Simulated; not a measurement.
# Si₂HO (quartet): one geometry, many settings at a displaced geometry (v2)

Aim: run Si₂HO (quartet) at one geometry under a spread of methods and options, and see what each costs and gives.

Method: the settings change from run to run; program: unnamed code, Gaussian basis.

23 further runs of the same task are left out: 10 that didn't finish, 13 set aside as unsound or not needed.

### Step 1. The geometry

The geometry is a PBE0/def2-TZVP stationary point (not a proven minimum) with its atoms shifted at random (size 0.100 Å).

4 atoms, charge 0, spin multiplicity 4.

Atoms are counted from 1 here; the program's logs count them from 0.

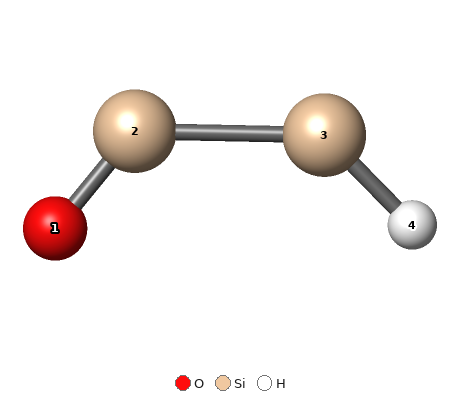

The structure; oxygen red, silicon light orange, hydrogen white; atoms are numbered from 1 in the order of the file.

### Step 2. BCCD/STO-3G

File in.yaml:

```yaml
crystal:
  periodic: [false, false, false]
  atoms:
    - {symbol: O, position_ang: [0.097220, -0.534926, 1.834357]}
    - {symbol: Si, position_ang: [-0.067654, 0.422772, 0.649513]}
    - {symbol: Si, position_ang: [0.008966, -0.069307, -1.607036]}
    - {symbol: H, position_ang: [0.092075, -1.357960, -2.436764]}
basis:
  gaussian: {orbitals: STO-3G}
magnetization: {spin_polarized: false, initial_magnetization: 3}
hamiltonian: {xc: {name: PBE0}, pseudopotentials: {relativity: none}}
correlation: {method: bccd, electrons: outside_noble_gas}
scf: {omitted_lower_state_checks: [cluster_reference]}
output: {forces: true}
```

Run with:

```console
$ dft run in.yaml --threads 1 --pin off --events-out ev --progress --plain --max-ram 2393MiB
```

Standard output:

```text
Functional definition: PBE0
  name "PBE0"
  cite "Adamo & Barone, J. Chem. Phys. 110, 6158 (1999) doi:10.1063/1.478522"
  cite "Perdew, Burke & Ernzerhof, Phys. Rev. Lett. 77, 3865 (1996) doi:10.1103/PhysRevLett.77.3865"
  parent pbe
  parameter a = 0.25
  parameter kappa = 0.804
  parameter beta = 0.06672455060314922
  exchange = (1 - a)*pbe_x(kappa = kappa, mu = beta*pi^2/3) + a*exact_x
  correlation = pbe_c(beta = beta)
these checks for a lower state are left out or cut short: cluster_reference
274 factors; integrals over basis functions are off by at most 1.8e-5 eV
mean field evaluation 1: about -17587.3469 eV, gradient 3.3e1 eV
mean field evaluation 2: about -17587.3452 eV, gradient 3.3e1 eV
mean field evaluation 4: about -17590.0818 eV, gradient 2.0e1 eV
mean field evaluation 8: about -17593.3694 eV, gradient 1.1e0 eV
mean field evaluation 16: about -17593.3741 eV, gradient 3.5e-4 eV
mean field evaluation 32: about -17564.2686 eV, gradient 4.4e1 eV
mean field -17593.37409390 eV, -646.5445727334 hartree, gradient 8.4e-6 eV, S^2 3.750000; 2 other end points of the search recorded, 0 dependent functions left out
11 core orbitals not correlated: weight in the atoms' cores, before any rotation towards them, 0.999 or more for the frozen orbitals, at most 0.000 for the correlated occupied ones
reference -17562.66133372 eV, -645.4158996148 hartree; 9, 6 occupied and 4, 7 virtual orbitals, 274 factors
second order -4.48586608 eV of doubles, -0.45540367 eV of singles
cycle   1  -3.41809906 eV  change     1.5e0 eV  update   2.6e-1
cycle   2  -4.48608937 eV  change    -1.1e0 eV  update   2.0e-1
cycle   3  -4.57702522 eV  change   -9.1e-2 eV  update   3.2e-2
cycle   4  -4.60371546 eV  change   -2.7e-2 eV  update   1.4e-2
cycle   5  -4.61160225 eV  change   -7.9e-3 eV  update   6.9e-3
cycle   6  -4.61061673 eV  change    9.9e-4 eV  update   4.2e-3
cycle   7  -4.60490115 eV  change    5.7e-3 eV  update   1.9e-3
cycle   8  -4.60624538 eV  change   -1.3e-3 eV  update   1.0e-3
cycle   9  -4.60712359 eV  change   -8.8e-4 eV  update   4.5e-4
cycle  10  -4.60693062 eV  change    1.9e-4 eV  update   2.9e-4
cycle  11  -4.60686864 eV  change    6.2e-5 eV  update   1.8e-4
cycle  12  -4.60692822 eV  change   -6.0e-5 eV  update   9.8e-5
cycle  13  -4.60690869 eV  change    2.0e-5 eV  update   4.8e-5
cycle  14  -4.60692038 eV  change   -1.2e-5 eV  update   2.0e-5
cycle  15  -4.60693490 eV  change   -1.5e-5 eV  update   9.9e-6
cycle  16  -4.60693571 eV  change   -8.1e-7 eV  update   5.3e-6
cycle  17  -4.60693546 eV  change    2.5e-7 eV  update   2.9e-6
cycle  18  -4.60693615 eV  change   -6.8e-7 eV  update   1.7e-6
cycle  19  -4.60693499 eV  change    1.2e-6 eV  update   1.2e-6
WARN: the results are in doubt because among natural orbitals full CI differs from the method by -0.360 eV
the calculation of the forces begins
Total energy: -17567.26826871 eV, -645.5852013531 hartree
Atom 0 at     0.097220    -0.534926     1.834357 Å, force     0.241305    -1.610854     1.100454 eV/Å
Atom 1 at    -0.067654     0.422772     0.649513 Å, force    -0.239963     1.680033    -1.911441 eV/Å
Atom 2 at     0.008966    -0.069307    -1.607036 Å, force     0.040531    -1.205166    -0.152886 eV/Å
Atom 3 at     0.092075    -1.357960    -2.436764 Å, force    -0.041873     1.135988     0.963873 eV/Å
Dipole moment:    -0.021567     0.193431    -0.225290 e Å
In doubt: among natural orbitals full CI differs from the method by -0.360 eV
Checks for a lower state left out: cluster_reference
```

Run time: 2.4 s. Hardware: 1 thread of Arm Neoverse V2, shared host.

From the report: correlation -4.6069 eV; largest double amplitude 0.12. Mind the lines of doubt at the end of the log.

### Step 3. MP2 on UHF/cc-pVDZ

File in.yaml:

```yaml
crystal:
  periodic: [false, false, false]
  atoms:
    - {symbol: O, position_ang: [0.097220, -0.534926, 1.834357]}
    - {symbol: Si, position_ang: [-0.067654, 0.422772, 0.649513]}
    - {symbol: Si, position_ang: [0.008966, -0.069307, -1.607036]}
    - {symbol: H, position_ang: [0.092075, -1.357960, -2.436764]}
basis:
  gaussian: {orbitals: cc-pVDZ}
magnetization: {spin_polarized: true, initial_magnetization: 3}
correlation: {method: mp2, electrons: valence}
accuracy: high
```

The command is unchanged.

Standard output:

```text
Functional definition: HF
  name "HF"
  cite "Fock, Z. Phys. 61, 126 (1930) doi:10.1007/BF01340294"
  parent pbe
  exchange = exact_x
  correlation = 0
1130 factors; integrals over basis functions are off by at most 3.5e-9 eV
mean field evaluation 1: about -17769.1255 eV, gradient 3.1e1 eV
mean field evaluation 2: about -17769.1430 eV, gradient 3.1e1 eV
mean field evaluation 4: about -17774.3488 eV, gradient 3.8e0 eV
mean field evaluation 8: about -17774.6510 eV, gradient 1.4e-1 eV
mean field evaluation 16: about -17774.6539 eV, gradient 2.3e-8 eV
mean field evaluation 32: about -17773.5846 eV, gradient 5.3e0 eV
mean field -17774.65391628 eV, -653.2064833300 hartree, gradient 9.9e-8 eV, S^2 3.792850; 6 other end points of the search recorded, 0 dependent functions left out
11 core orbitals not correlated: weight in the atoms' cores, before any rotation towards them, 1.000 or more for the frozen orbitals, at most 0.000 for the correlated occupied ones
reference -17774.65391628 eV, -653.2064833300 hartree; 9, 6 occupied and 35, 38 virtual orbitals, 1130 factors
second order -8.94280838 eV of doubles, -0.00000000 eV of singles
Total energy: -17783.59672466 eV, -653.5351254765 hartree
```

Run time: 1.8 s. Hardware: 1 thread of Arm Neoverse V2, shared host.

From the report: ⟨S²⟩ of the determinant 3.793 (pure quartet: 3.75).

### Step 4. BCCD(T) on UHF/6-31G

in.yaml, as its differences from that of step 3:

```diff
@@ -8,5 +8,4 @@
 basis:
-  gaussian: {orbitals: cc-pVDZ}
+  gaussian: {orbitals: 6-31G}
 magnetization: {spin_polarized: true, initial_magnetization: 3}
-correlation: {method: mp2, electrons: valence}
-accuracy: high
+correlation: {method: bccd_t, electrons: valence}
```

The command is unchanged.

Standard output:

```text
Functional definition: HF
  name "HF"
  cite "Fock, Z. Phys. 61, 126 (1930) doi:10.1007/BF01340294"
  parent pbe
  exchange = exact_x
  correlation = 0
388 factors; integrals over basis functions are off by at most 2.1e-4 eV
mean field evaluation 1: about -17765.4827 eV, gradient 3.1e1 eV
mean field evaluation 2: about -17765.4923 eV, gradient 3.1e1 eV
mean field evaluation 4: about -17770.6623 eV, gradient 3.1e0 eV
mean field evaluation 8: about -17770.9410 eV, gradient 1.3e-1 eV
mean field evaluation 16: about -17765.4833 eV, gradient 3.1e1 eV
mean field evaluation 32: about -17770.9431 eV, gradient 2.5e-1 eV
mean field evaluation 64: about -17768.6773 eV, gradient 6.6e0 eV
mean field evaluation 96: about -17768.7849 eV, gradient 2.0e-1 eV
mean field evaluation 128: about -17769.1189 eV, gradient 2.7e0 eV
mean field evaluation 160: about -17768.5167 eV, gradient 4.8e-1 eV
mean field evaluation 192: about -17766.1453 eV, gradient 2.6e-1 eV
mean field evaluation 224: about -17768.6203 eV, gradient 1.5e0 eV
mean field evaluation 256: about -17768.7831 eV, gradient 2.1e-4 eV
mean field -17770.94386546 eV, -653.0701414774 hartree, gradient 2.1e-6 eV, S^2 3.790526; 13 other end points of the search recorded, 0 dependent functions left out
determinant -17770.94386546 eV, -653.0701414774 hartree, with singles and doubles -17777.15299585 eV, -653.2983228106 hartree
determinant -17768.78311893 eV, -652.9907355069 hartree, with singles and doubles -17773.74756825 eV, -653.1731756544 hartree
determinant -17768.52206617 eV, -652.9811419950 hartree, with singles and doubles -17773.29895975 eV, -653.1566895962 hartree
determinant -17768.40656466 eV, -652.9768973926 hartree, with singles and doubles -17773.40902879 eV, -653.1607345585 hartree
determinant -17768.34674961 eV, -652.9746992303 hartree, with singles and doubles -17773.47789306 eV, -653.1632652741 hartree
11 core orbitals not correlated: weight in the atoms' cores, before any rotation towards them, 1.000 or more for the frozen orbitals, at most 0.000 for the correlated occupied ones
reference -17770.94386546 eV, -653.0701414774 hartree; 9, 6 occupied and 17, 20 virtual orbitals, 388 factors
second order -5.97914874 eV of doubles, -0.00000000 eV of singles
cycle   1  -6.11356916 eV  change    9.6e-2 eV  update   3.7e-2
cycle   2  -6.13318010 eV  change   -2.0e-2 eV  update   1.6e-2
cycle   3  -6.14608400 eV  change   -1.3e-2 eV  update   5.5e-3
cycle   4  -6.13861906 eV  change    7.5e-3 eV  update   2.8e-3
cycle   5  -6.13942730 eV  change   -8.1e-4 eV  update   1.9e-3
cycle   6  -6.13993957 eV  change   -5.1e-4 eV  update   8.6e-4
cycle   7  -6.13965390 eV  change    2.9e-4 eV  update   4.2e-4
cycle   8  -6.13951746 eV  change    1.4e-4 eV  update   1.9e-4
cycle   9  -6.13953422 eV  change   -1.7e-5 eV  update   9.9e-5
cycle  10  -6.13953629 eV  change   -2.1e-6 eV  update   5.1e-5
cycle  11  -6.13952108 eV  change    1.5e-5 eV  update   2.2e-5
cycle  12  -6.13953205 eV  change   -1.1e-5 eV  update   9.9e-6
perturbative correction -0.35918253 eV, -0.0131997146 hartree
Total energy: -17777.44258004 eV, -653.3089648332 hartree
```

It took 3.3 s on 1 thread of Arm Neoverse V2, shared host.

From the report: ⟨S²⟩ of the determinant 3.791 (pure quartet: 3.75); correlation -6.4987 eV; largest double amplitude 0.07.

### Step 5. MP2 on ROHF/STO-3G

in.yaml, as its differences from that of step 4:

```diff
@@ -8,4 +8,5 @@
 basis:
-  gaussian: {orbitals: 6-31G}
-magnetization: {spin_polarized: true, initial_magnetization: 3}
-correlation: {method: bccd_t, electrons: valence}
+  gaussian: {orbitals: STO-3G}
+magnetization: {spin_polarized: false, initial_magnetization: 3}
+correlation: {method: mp2, electrons: outside_noble_gas}
+output: {forces: true}
```

The command is unchanged.

Standard output:

```text
Functional definition: HF
  name "HF"
  cite "Fock, Z. Phys. 61, 126 (1930) doi:10.1007/BF01340294"
  parent pbe
  exchange = exact_x
  correlation = 0
274 factors; integrals over basis functions are off by at most 1.8e-5 eV
mean field evaluation 1: about -17556.5868 eV, gradient 3.1e1 eV
mean field evaluation 2: about -17556.6187 eV, gradient 3.1e1 eV
mean field evaluation 4: about -17562.1506 eV, gradient 9.5e0 eV
mean field evaluation 8: about -17563.1647 eV, gradient 8.2e-1 eV
mean field evaluation 16: about -17563.4276 eV, gradient 4.5e-6 eV
mean field evaluation 32: about -17563.0347 eV, gradient 3.9e0 eV
mean field evaluation 64: about -17563.1911 eV, gradient 1.1e0 eV
mean field evaluation 96: about -17563.1171 eV, gradient 6.6e-1 eV
mean field evaluation 128: about -17563.2144 eV, gradient 9.4e-1 eV
mean field evaluation 160: about -17562.9998 eV, gradient 1.9e0 eV
mean field -17563.42762021 eV, -645.4440601241 hartree, gradient 1.9e-6 eV, S^2 3.750000; 6 other end points of the search recorded, 0 dependent functions left out
mean field evaluation 192: about -17563.6123 eV, gradient 9.7e-1 eV
mean field evaluation 224: about -17563.5790 eV, gradient 1.6e0 eV
11 core orbitals not correlated: weight in the atoms' cores, before any rotation towards them, 0.999 or more for the frozen orbitals, at most 0.000 for the correlated occupied ones
reference -17563.42762021 eV, -645.4440601241 hartree; 9, 6 occupied and 4, 7 virtual orbitals, 274 factors
second order -2.40708642 eV of doubles, -0.08699716 eV of singles
the calculation of the forces begins
Total energy: -17565.92170379 eV, -645.5357160051 hartree
Atom 0 at     0.097220    -0.534926     1.834357 Å, force    -0.027667    -0.100834    -0.586427 eV/Å
Atom 1 at    -0.067654     0.422772     0.649513 Å, force     0.069785    -0.071366    -0.691230 eV/Å
Atom 2 at     0.008966    -0.069307    -1.607036 Å, force     0.011652    -1.270998     0.006228 eV/Å
Atom 3 at     0.092075    -1.357960    -2.436764 Å, force    -0.053769     1.443199     1.271428 eV/Å
Dipole moment:    -0.023592     0.198245    -0.353201 e Å
```

Wall time 0.99 s (1 thread of Arm Neoverse V2, shared host).

### Step 6. CCSDT on ROHF/6-31G

in.yaml, as its differences from that of step 5:

```diff
@@ -8,5 +8,5 @@
 basis:
-  gaussian: {orbitals: STO-3G}
+  gaussian: {orbitals: 6-31G}
 magnetization: {spin_polarized: false, initial_magnetization: 3}
-correlation: {method: mp2, electrons: outside_noble_gas}
+correlation: {method: ccsdt, electrons: valence}
 output: {forces: true}
```

The command is unchanged.

Standard output:

```text
Functional definition: HF
  name "HF"
  cite "Fock, Z. Phys. 61, 126 (1930) doi:10.1007/BF01340294"
  parent pbe
  exchange = exact_x
  correlation = 0
725 factors; integrals over basis functions are off by at most 4.9e-8 eV
mean field evaluation 1: about -17764.7753 eV, gradient 4.4e1 eV
mean field evaluation 2: about -17764.7822 eV, gradient 4.4e1 eV
mean field evaluation 4: about -17769.1412 eV, gradient 2.0e1 eV
mean field evaluation 8: about -17770.7824 eV, gradient 3.4e-1 eV
mean field evaluation 16: about -17764.7759 eV, gradient 4.4e1 eV
mean field evaluation 32: about -17769.4473 eV, gradient 8.0e0 eV
mean field evaluation 64: about -17768.3799 eV, gradient 6.2e0 eV
mean field evaluation 96: about -17763.9562 eV, gradient 1.7e1 eV
mean field evaluation 128: about -17767.6857 eV, gradient 2.9e-1 eV
mean field evaluation 160: about -17767.9642 eV, gradient 7.7e0 eV
mean field evaluation 192: about -17767.3885 eV, gradient 5.8e0 eV
mean field evaluation 224: about -17768.4207 eV, gradient 3.1e-1 eV
mean field -17770.78596582 eV, -653.0643387725 hartree, gradient 2.1e-6 eV, S^2 3.750000; 6 other end points of the search recorded, 0 dependent functions left out
mean field evaluation 256: about -17770.9441 eV, gradient 2.4e-4 eV
mean field evaluation 288: about -17770.9399 eV, gradient 4.8e-1 eV
determinant -17770.78596582 eV, -653.0643387725 hartree, with singles and doubles -17777.14777453 eV, -653.2981309303 hartree
determinant -17767.68507571 eV, -652.9503831627 hartree, with singles and doubles -17774.21382672 eV, -653.1903103370 hartree
11 core orbitals not correlated: weight in the atoms' cores, before any rotation towards them, 1.000 or more for the frozen orbitals, at most 0.000 for the correlated occupied ones
reference -17770.78596582 eV, -653.0643387725 hartree; 9, 6 occupied and 17, 20 virtual orbitals, 725 factors
second order -6.15038058 eV of doubles, -0.07208137 eV of singles
cycle   1  -5.73290231 eV  change    4.9e-1 eV  update   1.9e-1
cycle   2  -6.29371271 eV  change   -5.6e-1 eV  update   1.6e-1
cycle   3  -6.62219836 eV  change   -3.3e-1 eV  update   4.4e-2
cycle   4  -6.68250553 eV  change   -6.0e-2 eV  update   2.3e-2
cycle   5  -6.67362484 eV  change    8.9e-3 eV  update   1.2e-2
cycle   6  -6.67479375 eV  change   -1.2e-3 eV  update   6.4e-3
cycle   7  -6.67825571 eV  change   -3.5e-3 eV  update   3.7e-3
cycle   8  -6.67952155 eV  change   -1.3e-3 eV  update   2.1e-3
cycle   9  -6.67913431 eV  change    3.9e-4 eV  update   1.1e-3
cycle  10  -6.67972204 eV  change   -5.9e-4 eV  update   6.2e-4
cycle  11  -6.67953230 eV  change    1.9e-4 eV  update   3.5e-4
cycle  12  -6.67931033 eV  change    2.2e-4 eV  update   2.2e-4
cycle  13  -6.67942398 eV  change   -1.1e-4 eV  update   1.3e-4
cycle  14  -6.67935473 eV  change    6.9e-5 eV  update   8.5e-5
cycle  15  -6.67929757 eV  change    5.7e-5 eV  update   4.9e-5
cycle  16  -6.67933228 eV  change   -3.5e-5 eV  update   2.7e-5
cycle  17  -6.67933301 eV  change   -7.2e-7 eV  update   1.6e-5
cycle  18  -6.67932736 eV  change    5.7e-6 eV  update   9.8e-6
cycle  19  -6.67933219 eV  change   -4.8e-6 eV  update   4.9e-6
cycle  20  -6.67933382 eV  change   -1.6e-6 eV  update   2.6e-6
cycle  21  -6.67933355 eV  change    2.7e-7 eV  update   1.6e-6
cycle  22  -6.67933413 eV  change   -5.7e-7 eV  update   1.0e-6
the calculation of the forces begins
Total energy: -17777.46529994 eV, -653.3097997742 hartree
Atom 0 at     0.097220    -0.534926     1.834357 Å, force     0.541023    -3.345220     4.150582 eV/Å
Atom 1 at    -0.067654     0.422772     0.649513 Å, force    -0.545801     3.592475    -3.046664 eV/Å
Atom 2 at     0.008966    -0.069307    -1.607036 Å, force    -0.027279    -0.351773    -1.150908 eV/Å
Atom 3 at     0.092075    -1.357960    -2.436764 Å, force     0.032057     0.104518     0.046990 eV/Å
Dipole moment:    -0.057895     0.310384    -0.575006 e Å
```

It took 45 s on 1 thread of Arm Neoverse V2, shared host; peak memory 0.63 GiB.

From the report: correlation -6.6793 eV; T1 0.034; largest double amplitude 0.08.

### Step 7. All runs side by side

 † marks a result that the program doubts.

```tsv
level	correlated	functions	energy (eV)	time
BCCD/STO-3G (on PBE0 orbitals) †	outside noble gas	24	-17567.2683	2.4 s
MP2 on UHF/cc-pVDZ	valence	55	-17783.5967	1.8 s
BCCD(T) on UHF/6-31G	valence	37	-17777.4426	3.3 s
MP2 on ROHF/STO-3G	outside noble gas	24	-17565.9217	0.99 s
CCSDT on ROHF/6-31G	valence	37	-17777.4653	45 s
```

### Step 8. What came out

```
quantity                       value
    runs                           5
quickest  MP2 on ROHF/STO-3G, 0.99 s
 slowest   CCSDT on ROHF/6-31G, 45 s
```

Total energies in different bases, with other cores or another treatment of relativity can't be set against each other. CCSDT on ROHF/6-31G took 45 times as long as MP2 on ROHF/STO-3G; the jobs differ in more than the method.
